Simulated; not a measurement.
## The vacancy V_B in BP (F-43m) at charge 0

One charge state (0) of a vacancy in BP (F-43m), run in a cell of 54 host atoms with 1 B taken out.

Main program and level: unnamed code; plane-wave PAW DFT, r2SCAN; relaxation and single points of a defect supercell.

## Step 1: The starting structure

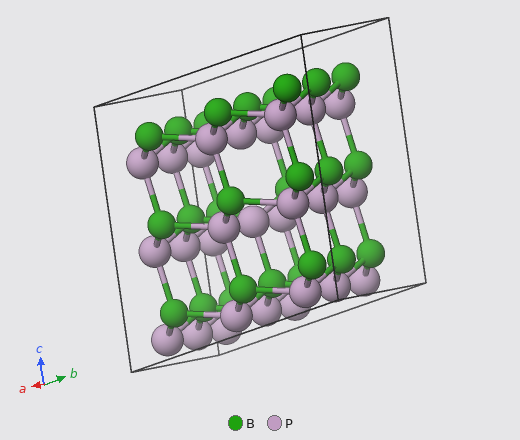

The starting structure, seen slightly off an axis (boron green, phosphorus pink).

The cell holds 53 atoms: 26 B and 27 P. Its edges and angles: a = 9.623 Å, b = 9.623 Å, c = 9.623 Å, α = 60.0°, β = 60.0°, γ = 60.0°. It derives from BP (space group F-43m). Nearest the centre at fractional (0.667, 0.333, 0.667): P40 at 1.96 Å, P22 at 1.96 Å, P24 at 1.96 Å, P28 at 1.96 Å, B43 at 3.21 Å, B35 at 3.21 Å, B25 at 3.21 Å, B11 at 3.21 Å.

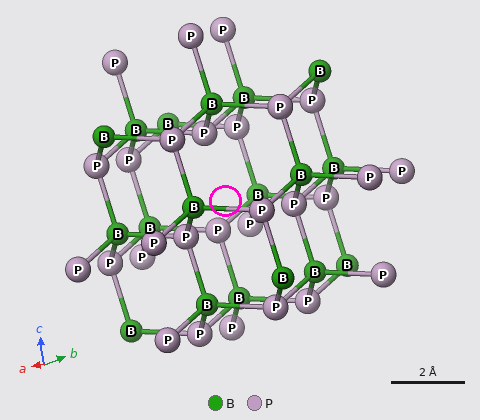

The atoms within 5 Å of the centre. A ring marks the centre wherever it is empty.

The host's dielectric constants go in as inputs: 9.31 for the electrons alone, 9.42 with the ions, computed on the host (DFPT, PBEsol, on the r2SCAN cell), and a cell off the functional's own equilibrium shifts the ionic part.

The cell's shortest repeat is 9.6 Å.

Spin is on, and the cell's moment is fixed at 1 μB.

## Step 2: Relaxing the atoms, r2SCAN

Each atom starts 0.05 Å or so off its site in a random direction: a symmetric start keeps its symmetry, and would miss off-centre moves and Jahn–Teller distortions. Forces are taken on a 2×2×2 shifted mesh. The electron count is odd, so at least one spin is unpaired; this run locks the moment at 1 μB.

The input, q0_M1.relax/input.yaml:

```yaml
crystal:
  lattice:
    - [0.0, 6.8048027, 6.8048027]
    - [6.8048027, 0.0, 6.8048027]
    - [6.8048027, 6.8048027, 0.0]
  atoms:
    - { symbol: B, position: [0.0, 0.0, 0.0] }
    - { symbol: P, position: [0.25, 0.25, 0.25] }
    - { symbol: B, position: [0.0, 0.0, 0.33333333] }
    - { symbol: P, position: [0.25, 0.25, 0.58333333] }
    - { symbol: B, position: [0.0, 0.0, 0.66666667] }
    - { symbol: P, position: [0.25, 0.25, 0.91666667] }
    - { symbol: B, position: [0.0, 0.33333333, 0.0] }
    - { symbol: P, position: [0.25, 0.58333333, 0.25] }
    - { symbol: B, position: [0.0, 0.33333333, 0.33333333] }
    - { symbol: P, position: [0.25, 0.58333333, 0.58333333] }
    - { symbol: B, position: [0.0, 0.33333333, 0.66666667] }
    - { symbol: P, position: [0.25, 0.58333333, 0.91666667] }
    - { symbol: B, position: [0.0, 0.66666667, 0.0] }
    - { symbol: P, position: [0.25, 0.91666667, 0.25] }
    - { symbol: B, position: [0.0, 0.66666667, 0.33333333] }
    - { symbol: P, position: [0.25, 0.91666667, 0.58333333] }
    - { symbol: B, position: [0.0, 0.66666667, 0.66666667] }
    - { symbol: P, position: [0.25, 0.91666667, 0.91666667] }
    - { symbol: B, position: [0.33333333, 0.0, 0.0] }
    - { symbol: P, position: [0.58333333, 0.25, 0.25] }
    - { symbol: B, position: [0.33333333, 0.0, 0.33333333] }
    - { symbol: P, position: [0.58333333, 0.25, 0.58333333] }
    - { symbol: B, position: [0.33333333, 0.0, 0.66666667] }
    - { symbol: P, position: [0.58333333, 0.25, 0.91666667] }
    - { symbol: B, position: [0.33333333, 0.33333333, 0.0] }
    - { symbol: P, position: [0.58333333, 0.58333333, 0.25] }
    - { symbol: B, position: [0.33333333, 0.33333333, 0.33333333] }
    - { symbol: P, position: [0.58333333, 0.58333333, 0.58333333] }
    - { symbol: B, position: [0.33333333, 0.33333333, 0.66666667] }
    - { symbol: P, position: [0.58333333, 0.58333333, 0.91666667] }
    - { symbol: B, position: [0.33333333, 0.66666667, 0.0] }
    - { symbol: P, position: [0.58333333, 0.91666667, 0.25] }
    - { symbol: B, position: [0.33333333, 0.66666667, 0.33333333] }
    - { symbol: P, position: [0.58333333, 0.91666667, 0.58333333] }
    - { symbol: B, position: [0.33333333, 0.66666667, 0.66666667] }
    - { symbol: P, position: [0.58333333, 0.91666667, 0.91666667] }
    - { symbol: B, position: [0.66666667, 0.0, 0.0] }
    - { symbol: P, position: [0.91666667, 0.25, 0.25] }
    - { symbol: B, position: [0.66666667, 0.0, 0.33333333] }
    - { symbol: P, position: [0.91666667, 0.25, 0.58333333] }
    - { symbol: B, position: [0.66666667, 0.0, 0.66666667] }
    - { symbol: P, position: [0.91666667, 0.25, 0.91666667] }
    - { symbol: B, position: [0.66666667, 0.33333333, 0.0] }
    - { symbol: P, position: [0.91666667, 0.58333333, 0.25] }
    - { symbol: B, position: [0.66666667, 0.33333333, 0.33333333] }
    - { symbol: P, position: [0.91666667, 0.58333333, 0.58333333] }
    - { symbol: P, position: [0.91666667, 0.58333333, 0.91666667] }
    - { symbol: B, position: [0.66666667, 0.66666667, 0.0] }
    - { symbol: P, position: [0.91666667, 0.91666667, 0.25] }
    - { symbol: B, position: [0.66666667, 0.66666667, 0.33333333] }
    - { symbol: P, position: [0.91666667, 0.91666667, 0.58333333] }
    - { symbol: B, position: [0.66666667, 0.66666667, 0.66666667] }
    - { symbol: P, position: [0.91666667, 0.91666667, 0.91666667] }
  host:
    repeats: [3, 3, 3]
    atoms:
      - { symbol: B, position: [0.0, 0.0, 0.0] }
      - { symbol: P, position: [0.75, 0.75, 0.75] }
basis:
  ecutwfc: 500
  xc_grid: 2
hamiltonian:
  xc: r2scan
kpoints:
  mp_grid: { grid: [2, 2, 2], shift: [0.5, 0.5, 0.5] }
magnetization:
  spin_polarized: true
  initial_magnetization: 1
  spin_locking: { lock_magnetization: hard }
scf:
  occupations: { method: fixed }
  max_iter: 80
output:
  forces: true
  charged_corrections:
    epsilon: 9.31
    static_epsilon: 9.42
    defect_position: [0.666667, 0.333333, 0.666667]
relax:
  f_tol: 0.02
  max_steps: 80
  random_displacement: { amplitude: 0.05, seed: 2558 }
checkpoint:
  write: "../q0_M1.relax.run"
  compress: false
  write_wavefunctions: true
  write_every: 100000
```

Command:

```sh
dft run input.yaml --threads 4 --pin off --max-ram 7536MiB --backend cpu --events-out ev --progress --plain --runs-dir out
```

Numbers of over 12 decimals in the logs are rounded to 6 here.

The program printed:

```text
[... repeated set-up lines and file paths are left out, and long positions are rounded to six places ...]
Warning: This run holds its total moment fixed (magnetization.spin_locking.lock_magnetization: hard) and mixes its density by anderson or broyden (scf.mixing.algorithm, typed or taken by auto). [...]
Engine: dft, aarch64-unknown-linux-gnu
Pseudopotentials: kind: paw
Pseudopotential: B, paw, valence charge 3, recommended cutoff 500 eV (meta_gga), B.paw
Pseudopotential: P, paw, valence charge 5, recommended cutoff 500 eV (meta_gga), P.paw
Functional definition: r2SCAN
  parameter k0 = 0.174
  parameter k1 = 0.065
  parameter a1 = 4.9479
  exchange = r2scan_x(k0 = k0, k1 = k1, a1 = a1)
  correlation = r2scan_c
Crystal: 53 atoms, lattice volume = 630.197 Å³
Basis set: ecut = 500 eV, 16049 PW (Γ), exchange–correlation on 144×144×144 points (8 copies of the dense FFT grid, shifted against one another)
Bands: 160, of which v1, the nominal top of the filled ones, is band 107 counted from 1 (106 counted from 0)
Symmetry: 1 space group operations
k-points: 4 of 8 (time reversal used)
Non-local potential: B, projectors of the file, l = 0: 2, l = 1: 2, l = 2: 1
Non-local potential: P, projectors of the file, l = 0: 2, l = 1: 2, l = 2: 2
PAW form: soft (Blöchl's): semilocal exchange-correlation on the pseudo side does not see the compensation charge
PAW frozen core: B, regenerated for the run's functional (the file was generated under x = pbe(κ = 0.804, μ = 0.219515), c = pbe(β = 0.066725))
PAW frozen core: P, regenerated for the run's functional (the file was generated under x = pbe(κ = 0.804, μ = 0.219515), c = pbe(β = 0.066725))
PAW one-centre angular grid: B, 302 points (default); XC on 160 Gauss nodes
PAW one-centre angular grid: P, 302 points (default); XC on 160 Gauss nodes
Initial density: superposition of atomic densities (chi_scale 0.1, normalization cell)
Starting moments: Σ|m| = 1 μB on 53 of 53 sites
Initial wavefunctions: pseudopotential atomic-orbital guess
Functional: x = r2scan, c = r2scan; τ floored in thin density (d = 2e-4 eV/Å³)
SCF iter   1: F=—  HF=-24598.571232 eV  |F-HF|=—  |Δ(HF+E_count)|=         —  Δρ=4.23e-2 (↑4.19e-2 ↓4.23e-2)  dr2=4.78e1  dr2_τ=1.34e0  dr2_m=3.78e-2  M=1.000 μB ∫|m|=1.003 μB  β_m=1.20  ethr=3.10e-3  ⟨swp⟩=5.2  Hψ=4544  notcnv=0  defer=406
preconditioner: auto → Resta (q_TF=auto, 2.277 Å⁻¹)  ε∞=4.5  [insulator: Δε(μ)=0.164 eV  Ē_g=11.549 eV  n_scr=136 (ndim 8)  ℏωp=21.6 eV  f_vac=0.000  ε∞_Penn≈4.5]
spin=Collinear: Resta preconditioning applied to the charge; magnetization (m = ρ↑ − ρ↓) channel mixes plain (no charge-response kernel on spin).
SCF iter   2: F=—  HF=-24591.799285 eV  |F-HF|=—  |Δ(HF+E_count)|=    6.77e0  Δρ=2.89e-2 (↑2.89e-2 ↓2.89e-2)  dr2=2.11e1  dr2_τ=3.67e-2  dr2_m=1.68e-3  M=1.000 μB ∫|m|=1.068 μB  β_m=1.20  ethr=3.10e-3  ⟨swp⟩=2.0  Hψ=1997  notcnv=0  defer=409  κ⁻¹=1.0e0(r=1)
SCF iter   3: F=—  HF=-24588.499252 eV  |F-HF|=—  |Δ(HF+E_count)|=    3.30e0  Δρ=1.01e-2 (↑1.00e-2 ↓1.01e-2)  dr2=2.33e0  dr2_τ=8.96e-3  dr2_m=1.05e-3  M=1.000 μB ∫|m|=1.149 μB  β_m=1.20  ethr=3.10e-3  ⟨swp⟩=2.5  Hψ=1792  notcnv=0  defer=409  κ⁻¹=5.4e-2(r=2)
SCF iter   4: F=—  HF=-24588.452319 eV  |F-HF|=—  |Δ(HF+E_count)|=   4.69e-2  Δρ=5.20e-3 (↑5.19e-3 ↓5.20e-3)  dr2=7.06e-1  dr2_τ=1.86e-3  dr2_m=1.67e-4  M=1.000 μB ∫|m|=1.130 μB  β_m=1.20  ethr=1.09e-3  ⟨swp⟩=2.0  Hψ=1360  notcnv=0  defer=412  κ⁻¹=8.2e-3(r=3)
SCF iter   5: F=—  HF=-24588.430424 eV  |F-HF|=—  |Δ(HF+E_count)|=   2.19e-2  Δρ=1.04e-3 (↑1.03e-3 ↓1.04e-3)  dr2=2.52e-2  dr2_τ=5.68e-4  dr2_m=2.42e-4  M=1.000 μB ∫|m|=1.094 μB  β_m=1.20  ethr=3.31e-4  ⟨swp⟩=3.1  Hψ=2012  notcnv=0  defer=412  κ⁻¹=1.9e-4(r=4)
SCF iter   6: F=—  HF=-24588.432767 eV  |F-HF|=—  |Δ(HF+E_count)|=   2.34e-3  Δρ=6.57e-4 (↑6.54e-4 ↓6.57e-4)  dr2=7.27e-3  dr2_τ=1.10e-4  dr2_m=5.01e-5  M=1.000 μB ∫|m|=1.111 μB  β_m=1.20  ethr=1.18e-5  ⟨swp⟩=3.2  Hψ=1629  notcnv=0  defer=412  κ⁻¹=9.6e-5(r=5)
SCF iter   7: F=—  HF=-24588.435125 eV  |F-HF|=—  |Δ(HF+E_count)|=   2.36e-3  Δρ=3.36e-4 (↑3.36e-4 ↓3.36e-4)  dr2=1.34e-3  dr2_τ=4.32e-5  dr2_m=5.72e-6  M=1.000 μB ∫|m|=1.106 μB  β_m=1.20  ethr=3.41e-6  ⟨swp⟩=3.0  Hψ=2154  notcnv=0  defer=412  κ⁻¹=2.4e-5(r=6)
SCF iter   8: F=—  HF=-24588.435892 eV  |F-HF|=—  |Δ(HF+E_count)|=   7.68e-4  Δρ=1.23e-4 (↑1.22e-4 ↓1.23e-4)  dr2=1.98e-4  dr2_τ=4.68e-6  dr2_m=2.74e-6  M=1.000 μB ∫|m|=1.104 μB  β_m=1.20  ethr=6.31e-7  ⟨swp⟩=2.0  Hψ=1589  notcnv=0  defer=412  κ⁻¹=5.5e-6(r=7)
SCF iter   9: F=—  HF=-24588.436020 eV  |F-HF|=—  |Δ(HF+E_count)|=   1.28e-4  Δρ=2.34e-5 (↑2.34e-5 ↓2.31e-5)  dr2=1.41e-5  dr2_τ=4.83e-7  dr2_m=2.62e-7  M=1.000 μB ∫|m|=1.105 μB  β_m=1.20  ethr=9.31e-8  ⟨swp⟩=2.1  Hψ=1768  notcnv=0  defer=412  κ⁻¹=6.5e-7(r=8)
SCF iter  10: F=—  HF=-24588.436012 eV  |F-HF|=—  |Δ(HF+E_count)|=   8.88e-6  Δρ=1.29e-5 (↑1.29e-5 ↓1.21e-5)  dr2=2.47e-6  dr2_τ=1.31e-7  dr2_m=3.28e-8  M=1.000 μB ∫|m|=1.105 μB  β_m=1.20  ethr=4.69e-9  ⟨swp⟩=5.0  Hψ=3220  notcnv=0  κ⁻¹=1.4e-7(r=8)
SCF iter  11: F=-24588.436008 eV  HF=-24588.436009 eV  |F-HF|=2.80e-7  |Δ(HF+E_count)|=   3.09e-6  Δρ=5.76e-6 (↑5.76e-6 ↓5.17e-6)  dr2=4.47e-7  dr2_τ=2.31e-8  dr2_m=8.57e-9  M=1.000 μB ∫|m|=1.105 μB  ethr=1.16e-9  ⟨swp⟩=3.5  Hψ=2708  notcnv=0
SCF 1 converged in 11 iterations: F = -24588.436008 eV  dr2 = 4.47e-7
  greatest PAW one-centre occupation: 0.799 electrons in one spin orbital (limit 2), on the P atom at site 21 (counted from 0), in its partial waves of l = 0
relax step   1: F+E_penalty+E_count = -24588.43600825 eV  Δ(F+E_penalty+E_count) = +0.000e0 eV  max|allowed force component| = 1.577e0 eV/Å  Δτ_max = 0.0000 Å  (11 SCF iters, dr2 threshold 1.00e-5 eV, accepted)
[... the SCF cycles and remarks between the steps are left out from here to the last step ...]
relax step   2: F+E_penalty+E_count = -24589.55067494 eV  Δ(F+E_penalty+E_count) = -1.115e0 eV  max|allowed force component| = 8.803e-1 eV/Å  Δτ_max = 0.0617 Å  (8 SCF iters, dr2 threshold 1.00e-4 eV, accepted)
relax step   3: F+E_penalty+E_count = -24589.83991820 eV  Δ(F+E_penalty+E_count) = -2.892e-1 eV  max|allowed force component| = 8.799e-2 eV/Å  Δτ_max = 0.0371 Å  (7 SCF iters, dr2 threshold 4.84e-5 eV, accepted)
relax step   4: F+E_penalty+E_count = -24589.83704141 eV  Δ(F+E_penalty+E_count) = +2.877e-3 eV  max|allowed force component| = 1.329e-1 eV/Å  Δτ_max = 0.0130 Å  (8 SCF iters, dr2 threshold 4.84e-7 eV, rejected (line search))
SCF iter   1: F=—  HF=-24589.842486 eV  |F-HF|=—  |Δ(HF+E_count)|=         —  Δρ=2.61e-4 (↑2.56e-4 ↓2.61e-4)  dr2=1.63e-3  dr2_τ=1.97e-4  dr2_m=4.03e-6  M=1.000 μB ∫|m|=1.123 μB  β_m=1.20  ethr=7.41e-6  ⟨swp⟩=5.5  Hψ=2581  notcnv=0  defer=412
SCF iter   2: F=—  HF=-24589.842747 eV  |F-HF|=—  |Δ(HF+E_count)|=   2.60e-4  Δρ=1.86e-4 (↑1.85e-4 ↓1.86e-4)  dr2=7.49e-4  dr2_τ=1.60e-6  dr2_m=4.59e-7  M=1.000 μB ∫|m|=1.124 μB  β_m=1.20  ethr=7.63e-7  ⟨swp⟩=2.6  Hψ=1838  notcnv=0  defer=412  κ⁻¹=1.0e0(r=1)
SCF iter   3: F=—  HF=-24589.842605 eV  |F-HF|=—  |Δ(HF+E_count)|=   1.42e-4  Δρ=8.63e-5 (↑8.63e-5 ↓8.57e-5)  dr2=1.37e-4  dr2_τ=3.89e-7  dr2_m=8.35e-8  M=1.000 μB ∫|m|=1.126 μB  β_m=1.20  ethr=3.52e-7  ⟨swp⟩=2.9  Hψ=1590  notcnv=0  defer=412  κ⁻¹=1.7e-1(r=2)
SCF iter   4: F=—  HF=-24589.842589 eV  |F-HF|=—  |Δ(HF+E_count)|=   1.59e-5  Δρ=2.55e-5 (↑2.55e-5 ↓2.50e-5)  dr2=1.49e-5  dr2_τ=2.99e-8  dr2_m=6.55e-8  M=1.000 μB ∫|m|=1.126 μB  β_m=1.20  ethr=6.43e-8  ⟨swp⟩=2.1  Hψ=1498  notcnv=0  defer=412  κ⁻¹=7.4e-3(r=3)
SCF iter   5: F=—  HF=-24589.842388 eV  |F-HF|=—  |Δ(HF+E_count)|=   2.01e-4  Δρ=7.92e-6 (↑7.91e-6 ↓7.92e-6)  dr2=1.14e-6  dr2_τ=3.34e-9  dr2_m=1.97e-8  M=1.000 μB ∫|m|=1.126 μB  β_m=1.20  ethr=6.98e-9  ⟨swp⟩=2.4  Hψ=1595  notcnv=0  defer=412  κ⁻¹=3.7e-4(r=4)
SCF iter   6: F=—  HF=-24589.842388 eV  |F-HF|=—  |Δ(HF+E_count)|=   4.38e-7  Δρ=3.71e-6 (↑3.71e-6 ↓3.53e-6)  dr2=2.64e-7  dr2_τ=1.55e-9  dr2_m=2.53e-9  M=1.000 μB ∫|m|=1.126 μB  β_m=1.20  ethr=5.35e-10  ⟨swp⟩=3.0  Hψ=1685  notcnv=0  defer=412  κ⁻¹=1.2e-4(r=5)
SCF iter   7: F=—  HF=-24589.842388 eV  |F-HF|=—  |Δ(HF+E_count)|=   6.86e-8  Δρ=1.71e-6 (↑1.71e-6 ↓1.64e-6)  dr2=6.03e-8  dr2_τ=3.77e-10  dr2_m=8.83e-10  M=1.000 μB ∫|m|=1.126 μB  β_m=1.20  ethr=4.69e-11  ⟨swp⟩=4.9  Hψ=3363  notcnv=0  κ⁻¹=4.3e-5(r=6)
SCF iter   8: F=—  HF=-24589.842388 eV  |F-HF|=—  |Δ(HF+E_count)|=   2.40e-8  Δρ=5.82e-7 (↑5.73e-7 ↓5.82e-7)  dr2=8.08e-9  dr2_τ=8.71e-11  dr2_m=2.29e-10  M=1.000 μB ∫|m|=1.126 μB  β_m=1.20  ethr=2.83e-11  ⟨swp⟩=4.1  Hψ=2993  notcnv=0  κ⁻¹=8.6e-6(r=7)
SCF iter   9: F=-24589.842388 eV  HF=-24589.842388 eV  |F-HF|=5.89e-10  |Δ(HF+E_count)|=   3.43e-9  Δρ=2.90e-7 (↑2.90e-7 ↓2.82e-7)  dr2=1.74e-9  dr2_τ=1.76e-11  dr2_m=5.43e-11  M=1.000 μB ∫|m|=1.126 μB  ethr=3.80e-12  ⟨swp⟩=3.1  Hψ=2266  notcnv=0
SCF 5 converged in 9 iterations: F = -24589.842388 eV  dr2 = 1.74e-9
relax step   5: F+E_penalty+E_count = -24589.84238840 eV  Δ(F+E_penalty+E_count) = -2.470e-3 eV  max|allowed force component| = 6.324e-3 eV/Å  Δτ_max = 0.0060 Å  (9 SCF iters, accepted)
NSCF: frozen V_eff on 4 k-points
the band table was solved once a step of the walk had ended and its energy, with any forces and stress, was formed, with the checks that follow a solve (7605 applications of the Hamiltonian). They found nothing against the state; [...]
iter 1 solved again at ethr=1.00e-12 eV; its pass at ethr=3.10e-3 eV (dr2=1.74e-9 eV) is discarded
SCF iter   1: F=—  HF=-24589.842388 eV  |F-HF|=—  |Δ(HF+E_count)|=         —  Δρ=2.89e-7 (↑2.89e-7 ↓2.82e-7)  dr2=1.74e-9  dr2_τ=1.76e-11  dr2_m=5.52e-11  M=1.000 μB ∫|m|=1.126 μB  β_m=1.20  ethr=1.00e-12  ⟨swp⟩=2.0  Hψ=4340  notcnv=0
SCF iter   2: F=-24589.842388 eV  HF=-24589.842388 eV  |F-HF|=4.11e-10  |Δ(HF+E_count)|=  5.13e-10  Δρ=2.15e-7 (↑2.15e-7 ↓2.11e-7)  dr2=1.01e-9  dr2_τ=6.61e-12  dr2_m=1.63e-11  M=1.000 μB ∫|m|=1.126 μB  ethr=1.00e-12  ⟨swp⟩=2.2  Hψ=2126  notcnv=0
SCF 6 converged in 2 iterations: F = -24589.842388 eV  dr2 = 1.01e-9
NSCF: frozen V_eff on 4 k-points
the band table was solved once a step of the walk had ended and its energy, with any forces and stress, was formed, with the checks that follow a solve (4736 applications of the Hamiltonian). They found nothing against the state; [...]
SCF converged after 2 iterations
Stability not checked: this state was not tested for a lower state beside it, because the mixer in use, unlike msr1, does not test its closes by its own steps (another_mixer; see scf.mixing.algorithm and scf.lower_state_search)
Magnetization: 1.0000 μB (107.0000 up, 106.0000 down)
Absolute magnetization: 1.1286 μB (∫|ρ↑−ρ↓|, with the PAW one-centre terms)
Spin contamination: 0.0203 ħ² per cell (⟨S²⟩ above its minimum at these occupations)
Per-site moments (μB) at R_I (Å): [(-1.4965769222548415e-5, 0.809669), (0.00515745, 0.807944), (-0.000487063, 0.809738), [... 50 left out ...]
Free energy (F): -24589.842388 eV
Harris-Foulkes:  -24589.842388 eV  (|F-HF|=4.11e-10)
Internal energy: -24589.842388 eV  (E = F + TS)
E sigma→0 (E₀):  -24589.842388 eV
Fermi energy:    9.668890 (↑ 9.668890, ↓ 9.560843) eV
--- Per-component energies (eV) ---
  E_band       = 480.419741
  E_kinetic    = 3219.976488
  E_local      = -1864.565274  (includes V_loc(G=0)·N_el)
  E_nonlocal   = 1182.882314
  E_hartree    = 482.861352
  E_xc         = -2422.683180
  E_vxc        = -2870.980599  (∫ρ·V_xc dr)
  E_paw        = -17627.292938  (= ΣΔE_a)
  E_vpaw       = -283.919924  (= ΣTr[D̂ρ^β])
  E_aug_tail   = -0.000025  (compensation charges beyond the density's cutoff)
  E_vtau       = 131.304077  (kinetic-family band-sum trace: ∫τ·v_τ [+ j·A + Jᵃ·Aᵃ] dr)
  E_ewald      = -7558.088895
  E_core_change = -2.932232  (= ΣΔE_core)
  E_smearing   = -0.000000  (= −TS)
  E_closure    = -0.000000  (closes the sum)
  Σ components = -24589.842388   (vs F -24589.842388, Δ=0.00e0)
--- Forces (eV/Å), atoms counted from 1 ---
  atom   1  B      0.00030944    -0.00059200    -0.00045359
  atom   2  P      0.00199451     0.00051386    -0.00224924
  [... 8 atoms left out ...]
  atom  11  B      0.00006053    -0.00035572     0.00023639
  [... 10 atoms left out ...]
  atom  22  P      0.00044896     0.00356241    -0.00091014
  [... 1 atom left out ...]
  atom  24  P      0.00354646     0.00023091    -0.00632225
  atom  25  B     -0.00306249     0.00123670     0.00272294
  [... 2 atoms left out ...]
  atom  28  P     -0.00127896     0.00336188    -0.00067683
  [... 6 atoms left out ...]
  atom  35  B      0.00091444    -0.00110732     0.00068207
  [... 1 atom left out ...]
  atom  37  B     -0.00224951    -0.00160966     0.00220102
  [... 2 atoms left out ...]
  atom  40  P     -0.00048166    -0.00041914     0.00245843
  [... 2 atoms left out ...]
  atom  43  B     -0.00232751     0.00042009     0.00289006
  [... 8 atoms left out ...]
  atom  52  B      0.00113028    -0.00018515     0.00176606
  [... 1 atom left out ...]
  max |Σ_I F_I| component: 1.07e-3 eV/Å
--- Band table (eV; the first three rows and the last of 8) ---
  k-point 0 ↑: bands = ["-7.0501", "-6.0276", "-5.3976", "-5.3958", [... 152 left out ...] "15.3373", "15.3457", "15.3761", "15.6515"]
  k-point 1 ↑: bands = ["-6.7128", "-6.3607", "-6.0171", "-5.7141", [... 152 left out ...] "15.3970", "15.4228", "15.4837", "15.6471"]
  [... further k-points left out ...]
--- Relaxed structure (5 steps of the walk, 4 accepted, 0 SCFs on fresh bases) ---
  F+E_penalty+E_count = -24589.84238840 eV   max|allowed force component| = 6.324e-3 eV/Å
  atoms:
    - { symbol: B, position: [0.000211, 0.000165, -0.000152] }
    - { symbol: P, position: [0.251186, 0.249464, 0.250294] }
    [... 8 atoms left out ...]
    - { symbol: B, position: [-0.000423, 0.333616, 0.666781] }
    [... 10 atoms left out ...]
    - { symbol: P, position: [0.581722, 0.249105, 0.582032] }
    [... 1 atom left out ...]
    - { symbol: P, position: [0.584008, 0.248535, 0.919908] }
    - { symbol: B, position: [0.334962, 0.333768, -0.002640] }
    [... 2 atoms left out ...]
    - { symbol: P, position: [0.583698, 0.587049, 0.581595] }
    [... 6 atoms left out ...]
    - { symbol: B, position: [0.334813, 0.664388, 0.666854] }
    [... 1 atom left out ...]
    - { symbol: B, position: [0.667333, 0.000638, -0.001603] }
    [... 2 atoms left out ...]
    - { symbol: P, position: [0.921177, 0.249625, 0.582981] }
    [... 2 atoms left out ...]
    - { symbol: B, position: [0.666988, 0.333183, -0.000853] }
    [... 8 atoms left out ...]
    - { symbol: B, position: [0.666930, 0.666043, 0.666274] }
    [... 1 atom left out ...]
```

The job ended after 4.9 min (4 threads of Arm Neoverse V2, shared host; peak memory 3.3 GiB; 19 min of CPU time).

(Part 1 of 2 ends here.)

[Logs are printed without paths, hosts, clocks, repeated set-up lines and the standing remarks that a program may print on its own settings, such as how far it seeks lower states.]

[Hosts, paths, dates, database ids (printed as entryN), source tags and the programs' standing remarks are cut or masked in the printed files.]

[A defect's name tells the site on which it was built; relaxed atoms can leave that site.]

[For some hosts the program warned that the k-mesh of the response run may be too coarse for force constants and the static dielectric constant; such warnings are not shown here.]
